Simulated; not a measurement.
# Which axis? Three views of CaSi

CaSi (space group Cmcm, No. 63), with a = 4.545 Å, b = 10.691 Å and c = 3.902 Å. This is the relaxed structure, by r²SCAN.

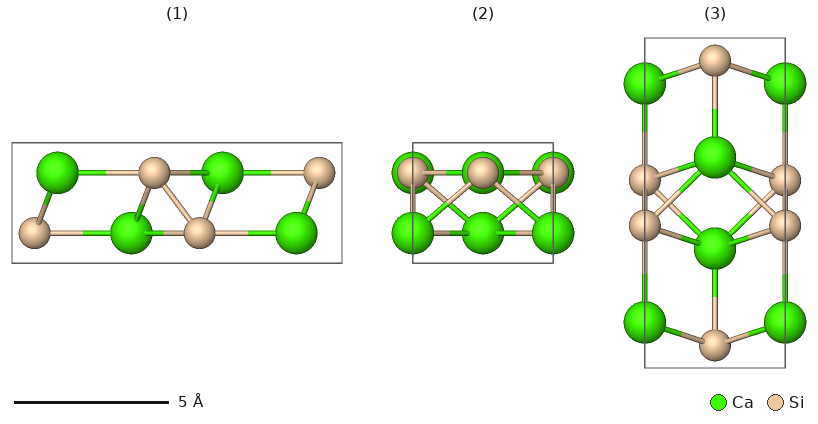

## Read from the plot

1. Panel (1) looks down which axis?
2. Panel (2) looks down which axis?
3. Panel (3) looks down which axis?

## Answers

1. Down a: its outline is spanned by b and c (10.69 by 3.90 Å), which the scale bar confirms.
2. Down b: its outline is spanned by a and c (4.55 by 3.90 Å), which the scale bar confirms.
3. Down c: its outline is spanned by a and b (4.55 by 10.69 Å), which the scale bar confirms.

Atoms that lie behind one another merge in such a view: the 12 balls drawn show at 8 places down a, 6 places down b and 12 places down c.

Measured cost: 1.7 min on 1 thread of Arm Neoverse V2, shared host (cell relaxation, r2SCAN, CaSi, 4 atoms, k-mesh 9×9×10, cutoff 500 eV).
